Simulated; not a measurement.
# How the field shapes the ³⁹K line of KHCO₃

Kalicinite (KHCO₃), monoclinic, space group P2₁/c (No. 14). The field gradients at the nuclei come from a PBEsol calculation by the program. ³⁹K has spin 3/2. Drawn is its central transition under fast spinning, to second order in the quadrupolar coupling, with 2.2 ppm of broadening; dotted lines mark the isotropic shift.

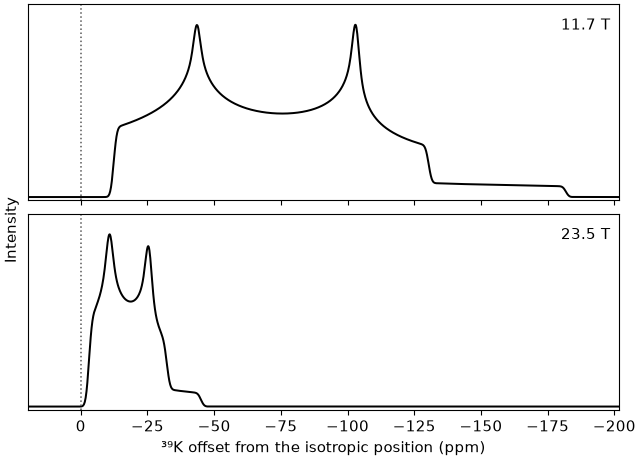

| site | neighbours | atoms in the computed cell | C_Q (MHz) | η |
| --- | --- | --- | --- | --- |
| K | eight O at 2.74 to 3.00 Å | 4 | 1.25 | 0.30 |

One site gives one such line: its steps and horns come from crystallites in all orientations, not from several sites. The second-order effect pulls the line to the right of its isotropic position, the centre of gravity of K by 73.8 ppm at 11.7 T and by 18.3 ppm at 23.5 T. In ppm it falls with the square of the field, so the width shrinks by the same factor, 4.0.

The run (SCF and fields at the nuclei, PBEsol, KHCO3, 24 atoms, k-mesh 5×3×2, cutoff 420 eV) took 3 s on 8 threads of Arm Neoverse V1, shared host.
